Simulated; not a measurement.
# Electron–phonon coupling in Au

Gold (Au), cubic, space group Fm3̄m (No. 225); a = 4.159 Å. Computed with PBE: phonons by linear response on 4 × 4 × 4 wavevectors and couplings interpolated to a 24 × 24 × 24 mesh, at the computed lattice constants.

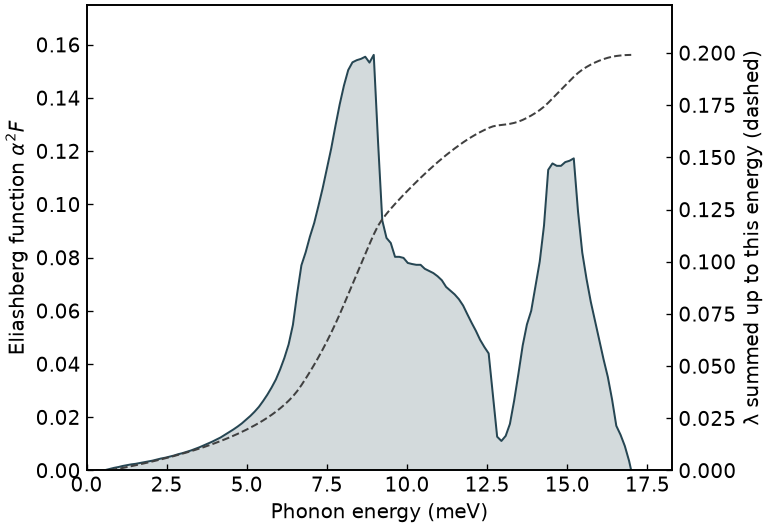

α²F counts the phonons at each energy, weighted by how strongly they scatter electrons at the Fermi level; λ is twice the integral of α²F(ω)/ω. The dashed line ends at λ = 0.20. Phonons under 8.6 meV supply half of it. The logarithmic mean of the phonon energies, weighted by the coupling, is 8.3 meV. The density of states at the Fermi level is 0.15 per eV, spin and cell.

Spin–orbit coupling is left out; with Au in the crystal it can change these values noticeably.

The run (DFPT phonons and electron-phonon coupling, PBE, Au, 1 atom, k-mesh 16×16×16, cutoff 420 eV, q-mesh 4×4×4, dense mesh 24×24×24) took 3 min on 4 threads of Arm Neoverse V2, shared host.
